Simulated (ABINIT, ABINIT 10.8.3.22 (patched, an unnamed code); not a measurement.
## A GW run on BN (Qingsongite) in ABINIT, with inputs changed

Aim: change inputs of a GW run on BN (Qingsongite) and see what moves.

Program: ABINIT 10.8.3.22 (patched build). Level of theory: LDA and many-body steps on it, plane waves. Results are calculated unless marked as measured.

### 1. Set-up

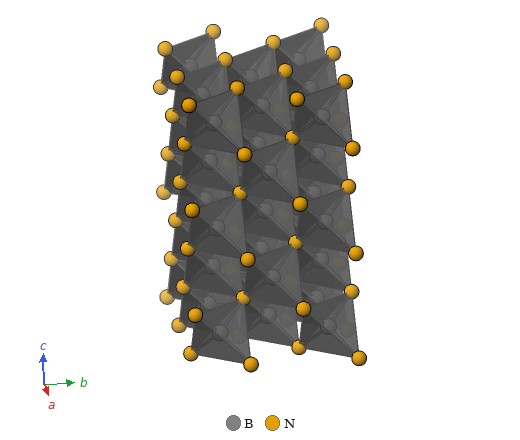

The cell as given, slightly off an axis (boron grey, nitrogen orange). 2×1×2 cells are drawn. This picture shows the conventional cell, with its axes. Some periodic images of atoms are drawn too.

The cell and positions come from the Crystallography Open Database and are kept as given unless a step says otherwise.

### 2. Screening, 6×6×6 mesh, 34 bands, screening to 141.5 eV

This step: ABINIT 10.8.3.22 (patched build); RPA screening on LDA, plane waves, norm-conserving pseudopotentials.

The RPA dielectric matrix is built and inverted for each q.

The input, run.abi:

```
acell 3*1.0 Angstrom
rprim 
  -0.000000000000 1.807500000000 1.807500000000
  1.807500000000 0.000000000000 1.807500000000
  1.807500000000 1.807500000000 -0.000000000000
ntypat 2
znucl 5 7
natom 2
typat 1 2
xred 
  0.000000000000 0.000000000000 0.000000000000
  0.250000000000 0.250000000000 0.250000000000
pp_dirpath "pseudos"
pseudos "B.upf, N.upf"
ecut 36
ngkpt 6 6 6
nshiftk 1
shiftk 0 0 0
kptopt 1
chksymbreak 0
istwfk *1
occopt 1
irdwfk 1
optdriver 3
nband 34
ecuteps 5.2
inclvkb 2
awtr 1
symchi 1
indata_prefix "in"
outdata_prefix "out"
tmpdata_prefix "tmp"
```

Started as:

```
$ abinit run.abi > log
```

What it wrote:

```text
.Version 10.8.3.22 of ABINIT. v10.8.2 released Aug 2026.

 Symmetries : space group F-4 3 m (#216); Bravais cF (face-center cubic)
[... echo of the input left out ...]
== DATASET  1 ==================================================================
-   mpi_nproc: 1, omp_nthreads: -1 (-1 if OMP is not activated)

--- !DatasetInfo
iteration_state: {dtset: 1, }
dimensions: {natom: 2, nkpt: 16, mband: 34, nsppol: 1, nspinor: 1, nspden: 1, mpw: 869, }
cutoff_energies: {ecut:  36.0, pawecutdg:  -1.0, }
electrons: {nelect:   8.00000000E+00, charge:   0.00000000E+00, occopt:   1.00000000E+00, tsmear:   1.00000000E-02, }

 SCREENING: Calculation of the susceptibility and dielectric matrices

 Based on a program developped by R.W. Godby, V. Olevano, G. Onida, and L. Reining.
 Incorporated in ABINIT by V. Olevano, G.-M. Rignanese, and M. Torrent.
.Using double precision arithmetic ; gwpc =  8

[... cell and pseudopotentials left out ...]
--------------------------------------------------------------------------------

 ==== K-mesh for the wavefunctions ====
 Number of points in the irreducible wedge :    16
[... list of points left out ...]
 Together with 24 symmetry operations and time-reversal symmetry
 yields   216 points in the full Brillouin Zone.

 ==== Q-mesh for the screening function ====
 Number of points in the irreducible wedge :    16
[... list of points left out ...]
 Together with 24 symmetry operations and time-reversal symmetry
 yields   216 points in the full Brillouin Zone.

 setmesh: FFT mesh size selected  =    18x   18x   18
          total number of points  =         5832

 vcoul_init : cutoff-mode = AUXILIARY_FUNCTION
 q-points for optical limit:   1
     1)      0.000010    0.000020    0.000030

- screening: taking advantage of time-reversal symmetry
- Maximum band index for partially occupied states nbvw = 4
- Remaining bands to be divided among processors   nbcw = 30
- Number of bands treated by each node ~30

 Number of electrons calculated from density =    8.0000; Expected =    8.0000
 average of density, n =  0.100376
 r_s =    1.3348
 omega_plasma =   30.5612 [eV]

 calculating chi0 at frequencies [eV] :
  1    0.000000E+00    0.000000E+00
  2    0.000000E+00    3.056116E+01

--------------------------------------------------------------------------------
  q-point number  1        q = ( 0.000000, 0.000000, 0.000000) [r.l.u.]
--------------------------------------------------------------------------------
[... chi0 elements left out ...]
 For q-point:  0.000010 0.000020 0.000030
  dielectric constant =   4.4430
  dielectric constant without local fields =   4.7882

  Average fulfillment of the sum rule on Im[epsilon] for q-point    1 :     69.95  [%]
[... wings left out ...]
  q-point number  2        q = ( 0.166667, 0.000000, 0.000000) [r.l.u.]
--------------------------------------------------------------------------------
[... chi0 elements left out ...]
  Average fulfillment of the sum rule on Im[epsilon] for q-point    2 :     90.67  [%]

 [... 14 further q-points ...]
```

Run time: 14 s. Hardware: 1 MPI rank of Arm Neoverse V1, shared host; peak memory 0.11 GiB.

This step gave:

* ε∞ with local fields, on this mesh, along the program's q direction: 4.443
* the same without local fields: 4.788
* plasma frequency: 30.56 eV
* plane waves in the screening matrix: 59

Local fields lower ε∞ by 7 %. On a Γ-centred mesh this coarse the value itself is usually too large, while a short band sum pulls it down.

### 3. Base

The self-energy is evaluated for the states that the input lists, and the levels follow from it, in one-shot runs by the linearised quasiparticle equation.

This step: G0W0 on LDA, plane waves, norm-conserving pseudopotentials.

run.abi, as its differences from that of step 2:

```diff
@@ -23,8 +23,17 @@
 irdwfk 1
-optdriver 3
+optdriver 4
 nband 34
+gwcalctyp 0
+ecutsigx 36
+symsigma 1
+nkptgw 2
+kptgw 
+  0.0000000000 0.0000000000 0.0000000000
+  0.5000000000 0.5000000000 0.0000000000
+bdgw 
+  2 7
+  3 6
 ecuteps 5.2
-inclvkb 2
-awtr 1
-symchi 1
+irdscr 1
+ppmodel 1
 indata_prefix "in"
```

Started as:

```
$ abinit run.abi > log
```

What it wrote:

```text
.Version 10.8.3.22 of ABINIT. v10.8.2 released Aug 2026.

 Symmetries : space group F-4 3 m (#216); Bravais cF (face-center cubic)
[... echo of the input left out ...]
== DATASET  1 ==================================================================
-   mpi_nproc: 1, omp_nthreads: -1 (-1 if OMP is not activated)

--- !DatasetInfo
iteration_state: {dtset: 1, }
dimensions: {natom: 2, nkpt: 16, mband: 34, nsppol: 1, nspinor: 1, nspden: 1, mpw: 869, }
cutoff_energies: {ecut:  36.0, pawecutdg:  -1.0, }
electrons: {nelect:   8.00000000E+00, charge:   0.00000000E+00, occopt:   1.00000000E+00, tsmear:   1.00000000E-02, }

 SIGMA: Calculation of the GW corrections

 Based on a program developped by R.W. Godby, V. Olevano, G. Onida, and L. Reining.
 Incorporated in ABINIT by V. Olevano, G.-M. Rignanese, and M. Torrent.
.Using double precision arithmetic ; gwpc =  8

[... cell and pseudopotentials left out ...]
--------------------------------------------------------------------------------

 ==== K-mesh for the wavefunctions ====
 Number of points in the irreducible wedge :    16
[... list of points left out ...]
 Together with 24 symmetry operations and time-reversal symmetry
 yields   216 points in the full Brillouin Zone.

 ==== Q-mesh for screening function ====
 Number of points in the irreducible wedge :    16
[... list of points left out ...]
 Together with 24 symmetry operations and time-reversal symmetry
 yields   216 points in the full Brillouin Zone.

 vcoul_init : cutoff-mode = AUXILIARY_FUNCTION
 q-points for optical limit:   1
     1)      0.000010    0.000020    0.000030
 setmesh: FFT mesh size selected  =    25x   25x   25
          total number of points  =        15625

 Number of electrons calculated from density =    8.0000; Expected =    8.0000
 average of density, n =  0.100376
 r_s =    1.3348
 omega_plasma =   30.5612 [eV]

 === KS Band Gaps ===
  >>>> For spin  1
   Minimum direct gap =   8.7475 [eV], located at k-point      :   0.0000  0.0000  0.0000
   Fundamental gap    =   4.4200 [eV], Top of valence bands at :   0.0000  0.0000  0.0000
                                       Bottom of conduction at :   0.5000  0.5000  0.0000
 SIGMA fundamental parameters:
 PLASMON POLE MODEL  1
 number of plane-waves for SigmaX                  869
 number of plane-waves for SigmaC and W             59
 number of plane-waves for wavefunctions           869
 number of bands                                    34
 number of independent spin polarizations            1
 number of spinorial components                      1
 number of k-points in IBZ                          16
 number of q-points in IBZ                          16
 number of symmetry operations                      24
 number of k-points in BZ                          216
 number of q-points in BZ                          216
 number of frequencies for dSigma/dE                 9
 frequency step for dSigma/dE [eV]                0.25
 number of omega for Sigma on real axis              0
 max omega for Sigma on real axis  [eV]           0.00
 zcut for avoiding poles [eV]                     0.10

 EPSILON^-1 parameters (SCR file):
 dimension of the eps^-1 matrix on file             59
 dimension of the eps^-1 matrix used                59
 number of plane-waves for wavefunctions           869
 number of bands                                    34
 number of q-points in IBZ                          16
 number of frequencies                               2
 number of real frequencies                          1
 number of imag frequencies                          1

 matrix elements of self-energy operator (all in [eV])

 Perturbative Calculation

--- !SelfEnergy_ee
iteration_state: {dtset: 1, }
kpoint     : [   0.000,    0.000,    0.000, ]
spin       : 1
KS_gap     :    8.748
QP_gap     :   10.879
Delta_QP_KS:    2.132
data: !SigmaeeData |
     Band     E0 <VxcDFT>   SigX SigC(E0)      Z dSigC/dE  Sig(E)    E-E0       E
        2   8.006 -18.334 -22.055   2.904   0.829  -0.207 -19.011  -0.677   7.329
        3   8.006 -18.334 -22.055   2.904   0.829  -0.207 -19.011  -0.677   7.329
        4   8.006 -18.334 -22.055   2.904   0.829  -0.207 -19.011  -0.677   7.329
        5  16.753 -13.840  -7.141  -4.973   0.843  -0.186 -12.385   1.455  18.209
        6  16.753 -13.840  -7.141  -4.973   0.843  -0.186 -12.385   1.455  18.209
        7  16.753 -13.840  -7.141  -4.973   0.843  -0.186 -12.385   1.455  18.209

--- !SelfEnergy_ee
iteration_state: {dtset: 1, }
kpoint     : [   0.500,    0.500,    0.000, ]
spin       : 1
KS_gap     :    9.351
QP_gap     :   11.476
Delta_QP_KS:    2.126
data: !SigmaeeData |
     Band     E0 <VxcDFT>   SigX SigC(E0)      Z dSigC/dE  Sig(E)    E-E0       E
        3   3.075 -16.416 -21.623   3.829   0.818  -0.222 -17.543  -1.127   1.948
        4   3.075 -16.416 -21.623   3.829   0.818  -0.222 -17.543  -1.127   1.948
        5  12.426 -12.866  -7.423  -4.274   0.854  -0.171 -11.867   0.999  13.425
        6  17.261 -12.887  -6.730  -4.842   0.851  -0.175 -11.768   1.119  18.379

== END DATASET(S) ==============================================================
================================================================================

 -outvars: echo values of variables after computation  --------
           etotal      0.0000000000E+00
            nband          34
             nkpt          16
          spgroup         216
 [... the other variables as echoed above ...]

 Calculation completed.
```

It took 3.3 s on 1 MPI rank; peak memory 0.11 GiB.

Numbers from this step:

```yaml
g0w0_gap_on_the_points_computed: 6.096 eV
starting_gap_on_the_mesh: 4.420 eV
k_of_the_valence_top: 0, 0, 0
k_of_the_conduction_bottom: 0.5, 0.5, 0
z_at_the_valence_top: 0.829
z_at_the_conduction_bottom: 0.854
least_direct_g0w0_gap_on_the_computed_points: 10.88 eV
```

The gap on the mesh goes from 4.42 eV to 6.10 eV, a correction of +1.68 eV.

### 4. A keyword of another program

run.abi, as its differences from that of step 3:

```diff
@@ -38,2 +38,3 @@
 ppmodel 1
+ecut_chi 100
 indata_prefix "in"
```

Started as:

```
$ abinit run.abi > log
```

What it wrote:

```text
.Version 10.8.3.22 of ABINIT. v10.8.2 released Aug 2026.

 Symmetries : space group F-4 3 m (#216); Bravais cF (face-center cubic)
================================================================================
 Values of the parameters that define the memory need of the present run
     intxc =       0    ionmov =       0      iscf =       7    lmnmax =       4
     lnmax =       4     mgfft =      30  mpssoang =       2    mqgrid =    3001
     natom =       2  nloc_mem =       1    nspden =       1   nspinor =       1
    nsppol =       1      nsym =      24    n1xccc =    2501    ntypat =       2
    occopt =       1   xclevel =       1
-    mband =          34        mffmem =           1         mkmem =          16
       mpw =         869          nfft =       27000          nkpt =          16
================================================================================
  Rough estimation (10% accuracy) of disk space for files :
================================================================================

--------------------------------------------------------------------------------
------------- Echo of variables that govern the present computation ------------
--------------------------------------------------------------------------------
 -outvars: echo values of preprocessed input variables --------
            acell      1.8897261259E+00  1.8897261259E+00  1.8897261259E+00 Bohr

             bdgw           2       7       3       6
      chksymbreak           0
             ecut      3.60000000E+01 Hartree
          ecuteps      5.20000000E+00 Hartree
         ecutsigx      3.60000000E+01 Hartree
          ecutwfn      3.60000000E+01 Hartree
-          fftalg         112
           irdscr           1
           irdwfk           1

[...]
kptgw      0.00000000E+00  0.00000000E+00  0.00000000E+00
[...]
kptrlatt        6    0    0      0    6    0      0    0    6
          kptrlen      2.89830057E+01
P           mkmem          16
            natom           2
            nband          34
            ngfft          30      30      30
             nkpt          16
           nkptgw           2
           npweps          59
          npwsigx         869
           npwwfn         869
             nsym          24
           ntypat           2
              occ      2.000000  2.000000  2.000000  2.000000  0.000000  0.000000
                       0.000000  0.000000  0.000000  0.000000  0.000000  0.000000
                       0.000000  0.000000  0.000000  0.000000  0.000000  0.000000
                       0.000000  0.000000  0.000000  0.000000  0.000000  0.000000
                       0.000000  0.000000  0.000000  0.000000  0.000000  0.000000
                       0.000000  0.000000  0.000000  0.000000
        optdriver           4
            rprim     -0.0000000000E+00  1.8075000000E+00  1.8075000000E+00
[...]
1.8075000000E+00  1.8075000000E+00 -0.0000000000E+00
          spgroup         216

             xred      0.0000000000E+00  0.0000000000E+00  0.0000000000E+00
                       2.5000000000E-01  2.5000000000E-01  2.5000000000E-01
            znucl        5.00000    7.00000

================================================================================

 chkinp: Checking input parameters for consistency.

--- !ERROR
message: |
    Found token: `ECUT_CHI` in the input file.
    This name is not one of the registered input variable names (see
    Action: check your input file. Perhaps you mistyped the input variable,
    or specified "img", although this was not permitted for this input variable.

--- from the log ---
Found token: `ECUT_CHI` in the input file.
    This name is not one of the registered input variable names (see
    Action: check your input file. Perhaps you mistyped the input variable,
    or specified "img", although this was not permitted for this input variable.
```

Elapsed: 0.18 s, on 1 MPI rank; peak memory 0.05 GiB.

The run stopped with an error after 0.18 s.

The program's words: Found token: `ECUT_CHI` in the input file. This name is not one of the registered input variable names (see Action: check your input file. Perhaps you mistyped the input variable, or specified "img", although this was not permitted for this input variable.

The fault put into this input: a keyword of another program.

### 5. The runs together

Times are wall times on 1 MPI rank of Arm Neoverse V1, shared host, good to a factor of about two. A run's time includes the screening step that it read.

| run | mesh | bands | screening cutoff (eV) | DFT gap (eV) | gap on the mesh (eV) | direct (eV) | ε∞ used | time |
| --- | --- | --- | --- | --- | --- | --- | --- | --- |
| base | 6×6×6 | 34 | 141.5 | 4.420 | 6.096 | 10.880 | 4.44 | 17 s |

### 6. Results

```json
{"base": "6.096 eV", "known limits": "not at the basis limit; coarse k mesh"}
```

What this shows: Bands and cutoff are finite, so the gap is not at the basis limit. The miss can reach some tenths of an eV and take either sign; the mesh is an error of its own. In the G0W0 run levels were corrected at 2 k points alone, so a gap called «on the mesh» is the least over those, and an edge elsewhere would be missed. The 6×6×6 mesh is coarse for this cell, which bears on the long-range parts of exchange and screening.

[Paths, hosts, dates, memory and timing lines, banners, echoed tables and standing remarks are left out of the program output.]

[Logs are printed without paths, hosts, clocks, repeated set-up lines and the standing remarks that a program may print on its own settings, such as how far it seeks lower states.]

[Runs of the session that timed out or met a known fault of the program may be left out.]

[Hosts, paths, dates, database ids (printed as entryN), source tags and the programs' standing remarks are cut or masked in the printed files.]

[G0W0 gaps are taken among the corrected bands and points alone; a level outside them can change the order at an edge.]

[Where the unnamed code stands beside ABINIT at settings called matched, ABINIT's density can come from a denser mesh and the files from another edition; pairs whose starting gaps differed by over 0.03 eV were left out, so agreement reads better than it is.]
